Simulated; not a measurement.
## Single-point calculation of LaCI

The run: single-point calculation of LaCI (C2/m, 6 atoms in the cell). Method and program: DFT PBE, scalar-relativistic, plane waves, PAW, no spin polarisation.

The structure derives from a Materials Project entry. Figures and captions count atoms from 1; the log counts them from 0 in places.

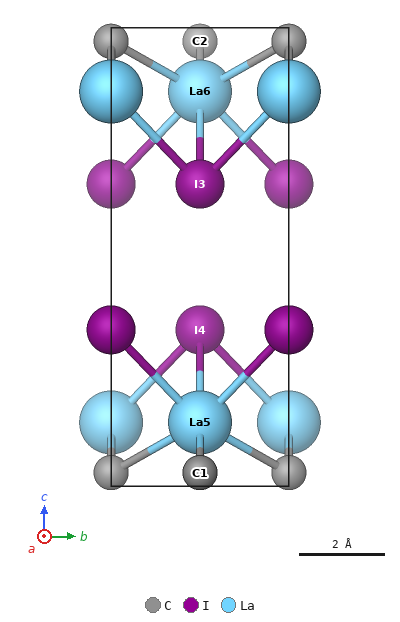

The structure as given in the input (ball-and-stick view of the cell 2 times as large as that of the calculation, set on its symmetry axes, along the a axis; atoms are numbered from 1 in the order of the input). An atom can appear more than once, as a periodic image.

The input
```yaml
crystal:
  lattice:
    - [3.83290813, -2.10839465, 0.0]
    - [3.83290813, 2.10839465, 0.0]
    - [-0.67927532, 0.0, 10.87187367]
  atoms:
    - { symbol: C, position: [0.426593, 0.426593, 0.029481] }
    - { symbol: C, position: [0.573407, 0.573407, 0.970519] }
    - { symbol: I, position: [0.175589, 0.175589, 0.65906] }
    - { symbol: I, position: [0.824411, 0.824411, 0.34094] }
    - { symbol: La, position: [0.143947, 0.143947, 0.139025] }
    - { symbol: La, position: [0.856053, 0.856053, 0.860975] }
basis:
  ecutwfc: 420
kpoints:
  mp_grid: { grid: [6, 6, 2] }
hamiltonian:
  xc: pbe
scf:
  occupations: { method: gaussian, width: 0.1 }
output:
  forces: true
  stress: true
  eigenvalues: true
```

Command:
```bash
dft run input.yaml --threads 8 --pin off --max-ram 14336MiB --backend cpu --events-out ev --progress --plain --runs-dir out
```

Output
```
Engine: dft, aarch64-unknown-linux-gnu
Pseudopotentials: kind: paw
Pseudopotential: C, paw, valence charge 4, recommended cutoff 420 eV (normal), C.paw
Pseudopotential: I, paw, valence charge 17, recommended cutoff 420 eV (normal), I.paw
Pseudopotential: La, paw, valence charge 11, recommended cutoff 420 eV (normal), La.paw
Functional definition: PBE
  parameter kappa = 0.804
  parameter beta = 0.06672455060314922
  exchange = pbe_x(kappa = kappa, mu = beta*pi^2/3)
  correlation = pbe_c(beta = beta)
Crystal: 6 atoms, lattice volume = 175.717 Å³
Basis set: ecut = 420 eV, 3435 PW (Γ), exchange–correlation on 60×60×150 points (8 copies of the dense FFT grid, shifted against one another)
Bands: 39, of which v1, the nominal top of the filled ones, is band 32 counted from 1 (31 counted from 0)
Symmetry: 4 space group operations
Space group: C2/m (ITA 12), of the structure as read, at distance tolerance 5.6e-5 Å
k-points: 26 of 72
Non-local potential: C, projectors of the file, l = 0: 2, l = 1: 2, l = 2: 1
Non-local potential: I, projectors of the file, l = 0: 2, l = 1: 2, l = 2: 2, l = 3: 2
Non-local potential: La, projectors of the file, l = 0: 3, l = 1: 2, l = 2: 2, l = 3: 3
PAW form: soft (Blöchl's): semilocal exchange-correlation on the pseudo side does not see the compensation charge
PAW one-centre angular grid: C, 110 points (default); XC on 64 Gauss nodes
PAW one-centre angular grid: I, 590 points (default); XC on 64 Gauss nodes
PAW one-centre angular grid: La, 590 points (default); XC on 64 Gauss nodes
Initial density: superposition of atomic densities (neutral atoms: chi_scale 0, normalization atom), corrected by the library's trained network
Initial wavefunctions: pseudopotential atomic-orbital guess
Functional: x = pbe(κ = 0.804, μ = 0.2195149727645171), c = pbe(β = 0.06672455060314922)
SCF iter   1: F=—  HF=-28033.343707 eV  |F-HF|=—  |Δ(HF+E_count)|=         —  Δρ=2.74e-3  dr2=2.63e-2  ethr=1.77e-3  ⟨swp⟩=6.1  Hψ=4101  notcnv=0
preconditioner: auto → LDOS  [metal: Δε(μ)=0.023 eV  Ē_g=10.360 eV  σ=0.100 eV  W_gap=0.13  n_scr=36 (ndim 8)  ℏωp=17.7 eV  f_vac=0.055  D(μ)=3.11/eV (n_scr^D=20)  β→1.0]
SCF iter   2: F=—  HF=-28033.346174 eV  |F-HF|=—  |Δ(HF+E_count)|=   2.47e-3  Δρ=1.71e-3  dr2=2.48e-2  ethr=4.11e-5  ⟨swp⟩=3.2  Hψ=2304  notcnv=0  defer=45
SCF iter   3: F=—  HF=-28033.341413 eV  |F-HF|=—  |Δ(HF+E_count)|=   4.76e-3  Δρ=5.24e-4  dr2=1.02e-3  ethr=3.87e-5  ⟨swp⟩=2.2  Hψ=1426  notcnv=0  defer=45
SCF iter   4: F=—  HF=-28033.341476 eV  |F-HF|=—  |Δ(HF+E_count)|=   6.33e-5  Δρ=2.32e-4  dr2=1.40e-4  ethr=1.60e-6  ⟨swp⟩=2.0  Hψ=1797  notcnv=0  defer=45
SCF iter   5: F=—  HF=-28033.341458 eV  |F-HF|=—  |Δ(HF+E_count)|=   1.80e-5  Δρ=5.68e-5  dr2=6.47e-6  ethr=2.18e-7  ⟨swp⟩=2.0  Hψ=1783  notcnv=0  defer=45
SCF iter   6: F=—  HF=-28033.341367 eV  |F-HF|=—  |Δ(HF+E_count)|=   9.11e-5  Δρ=1.79e-5  dr2=8.46e-7  ethr=1.01e-8  ⟨swp⟩=2.0  Hψ=1529  notcnv=0  defer=27
SCF iter   7: F=—  HF=-28033.341367 eV  |F-HF|=—  |Δ(HF+E_count)|=   3.70e-7  Δρ=7.18e-6  dr2=1.01e-7  ethr=1.32e-9  ⟨swp⟩=2.0  Hψ=1757  notcnv=0  defer=27
SCF iter   8: F=-28033.341367 eV  HF=-28033.341367 eV  |F-HF|=3.14e-9  |Δ(HF+E_count)|=   1.52e-8  Δρ=1.90e-6  dr2=5.54e-9  ethr=1.56e-10  ⟨swp⟩=13.5  Hψ=5107  notcnv=0
SCF 1 converged in 8 iterations: F = -28033.341367 eV  dr2 = 5.54e-9
  greatest PAW one-centre occupation: 0.999 electrons in one spin orbital (limit 2), on the I atom at site 3 (counted from 0), in its partial waves of l = 2
```

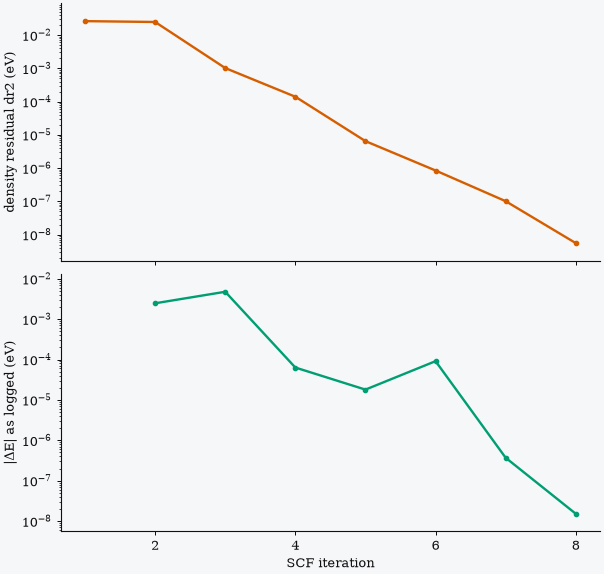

Convergence of the self-consistent field: density residual dr2 and size of the energy change against the SCF iteration. The residual falls at every step.

```
SCF converged after 8 iterations
Free energy (F): -28033.341367 eV
Harris-Foulkes:  -28033.341367 eV  (|F-HF|=3.14e-9)
Internal energy: -28033.325828 eV  (E = F + TS)
E sigma→0 (E₀):  -28033.333598 eV
Entropy (-TS):   -0.015539 eV (-2.590 meV/atom)
Fermi energy:    8.411059 eV
--- Per-component energies (eV) ---
  E_band       = -856.594896
  E_kinetic    = 932.390482
  E_local      = -5065.708095  (includes V_loc(G=0)·N_el)
  E_nonlocal   = 65.980044
  E_hartree    = 2427.105638
  E_xc         = -629.092736
  E_vxc        = -668.827441  (∫ρ·V_xc dr)
  E_paw        = -20664.393375  (= ΣΔE_a)
  E_vpaw       = -974.641639  (= ΣTr[D̂ρ^β])
  E_aug_tail   = 0.000009  (compensation charges beyond the density's cutoff)
  E_ewald      = -5099.607795
  E_smearing   = -0.015539  (= −TS)
  E_closure    = -0.000000  (closes the sum)
  Σ components = -28033.341367   (vs F -28033.341367, Δ=0.00e0)
--- Forces (eV/Å), atoms counted from 1 ---
  atom   1  C      0.32644406     0.00000000    -0.29927395
  atom   2  C     -0.32644406     0.00000000     0.29927395
  atom   3  I      0.00874789     0.00000000     0.21081643
  atom   4  I     -0.00874789     0.00000000    -0.21081643
  atom   5  La     0.09622397     0.00000000    -0.08667539
  atom   6  La    -0.09622397     0.00000000     0.08667539
  max |Σ_I F_I| component: 2.78e-17 eV/Å
--- Stress (GPa, compression-positive) ---
       -1.054437       0.000000       0.387850
        0.000000      -0.849749       0.000000
        0.387851       0.000000      -0.759614
  P = ⅓ Tr σ = -0.8879 GPa (-8.879 kbar)
--- Band table (eV; the first three rows and the last of 26) ---
  k-point 0: bands = ["-36.9865", "-36.9865", "-36.9860", "-36.9859", "-36.9816", "-36.9815", "-36.9719", "-36.9718", "-36.9704", "-36.9703", "-24.5074", "-24.4319", "-8.9627", "-8.1318", "-8.1140", "-8.0855", "-8.0600", "-7.9836", "-5.7032", "-4.6666", "-4.5459", "2.0928", "3.7606", "3.8842", "4.0373", "5.0296", "5.8519", "6.0577", "6.0745", "6.1554", "6.3479", "8.0040", "8.5060", "9.1678", "9.4791", "10.0243", "10.1167", "10.1582", "10.2203"]
  k-point 1: bands = ["-36.9865", "-36.9865", "-36.9860", "-36.9859", "-36.9816", "-36.9815", "-36.9719", "-36.9718", "-36.9704", "-36.9703", "-24.5074", "-24.4319", "-8.9614", "-8.1353", "-8.1139", "-8.0855", "-8.0600", "-7.9837", "-5.6863", "-4.7403", "-4.4872", "2.0783", "3.6241", "4.0353", "4.1917", "4.9115", "5.6947", "6.0204", "6.1748", "6.2425", "6.2680", "8.0093", "8.5259", "9.1644", "9.4638", "10.0904", "10.1058", "10.1705", "10.2164"]
  k-point 2: bands = ["-36.9866", "-36.9865", "-36.9860", "-36.9858", "-36.9816", "-36.9815", "-36.9717", "-36.9717", "-36.9704", "-36.9703", "-24.4967", "-24.4272", "-8.9144", "-8.3174", "-8.1910", "-8.1319", "-8.0549", "-8.0121", "-5.5454", "-4.6728", "-4.5076", "2.1352", "3.7446", "3.9761", "4.4647", "4.9621", "5.5185", "5.6933", "5.7561", "6.0153", "6.0781", "7.7087", "8.5807", "9.3342", "9.8963", "10.0086", "10.0720", "10.1469", "10.1850"]
  k-point 25: bands = ["-36.9866", "-36.9864", "-36.9860", "-36.9858", "-36.9816", "-36.9815", "-36.9718", "-36.9718", "-36.9701", "-36.9700", "-24.4579", "-24.4335", "-9.0168", "-8.5257", "-8.2377", "-8.1703", "-8.1125", "-8.0585", "-5.5906", "-4.4528", "-4.4406", "2.3070", "3.6934", "4.0941", "4.3129", "4.6501", "5.0302", "5.4485", "5.7135", "5.7971", "6.0500", "8.0730", "9.3390", "9.5670", "9.6183", "10.1075", "10.1397", "10.2332", "10.2453"]
```

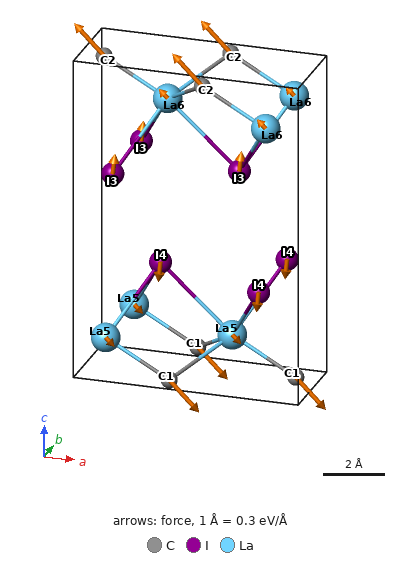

Forces on the atoms as orange arrows (ball-and-stick view of the cell 2 times as large as that of the calculation, set on its symmetry axes, seen slightly off an axis; atoms are numbered from 1 in the order of the input). The largest act on C1, C2 (0.44 eV/Å); I3, I4 (0.21 eV/Å). The geometry is not a stationary point of this energy.

Key numbers

| quantity | value |
| --- | --- |
| outcome | converged |
| space group (tolerance 0.01 Å) | C2/m (12) |
| electrons treated | 64 |
| free energy | −28033.3414 eV |
| Fermi energy | 8.411 eV |
| gap on the k-point mesh | none (metallic) |
| pressure | −0.89 GPa |
| largest force (length of the vector) | 0.443 eV/Å |
| hardware | 8 threads of Arm Neoverse V2, 24 GiB of memory available, shared host |
| wall time | 1.8 s (CPU time 12 s) |
| peak memory | 0.76 GiB |
